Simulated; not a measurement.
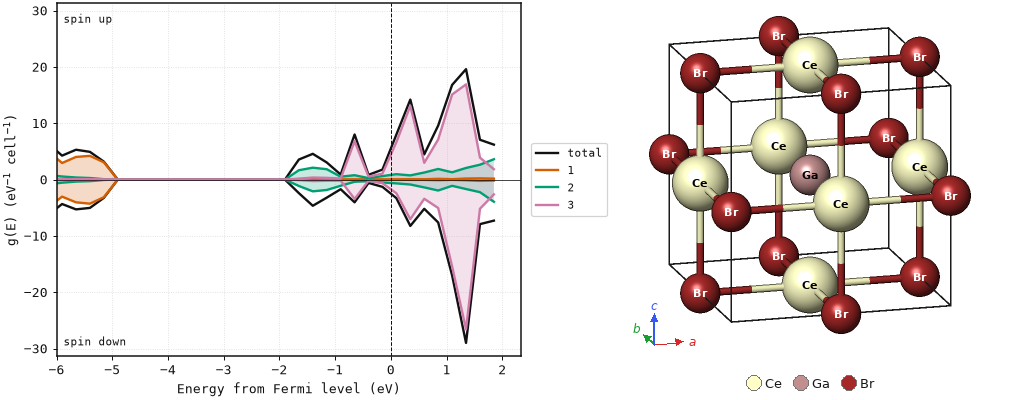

Density of states, beside the structure. Energies are counted from the Fermi level. The partial curves are projected on Löwdin-orthogonalised atomic shells. Spin-down states are drawn negative.

System: Ce3GaBr3, space group Pm-3m, 7 atoms in the cell.

Level of theory: DFT with r2SCAN, PAW plane waves, spin-polarised, 3×3×3 k mesh, 500 eV cutoff.

Question: Assign each number in the legend. The candidates: Br 4p, Ce 4f, Ce 5d.

Answer: 1 is Br 4p; 2 is Ce 5d; 3 is Ce 4f.

Question: What is the density of states at the Fermi level?

Answer: It is a metal. The density of states at the Fermi level isn't well fixed here: it changes fast, and within 0.3 eV it runs from 2.1 to 20 per eV and cell.

The run may have settled in a state above the lowest, so this need not be the ground state.

Timing: the run behind this (7 atoms in its input) took 5.7 min (wall time) on one thread (processor not recorded). The program was a development build.
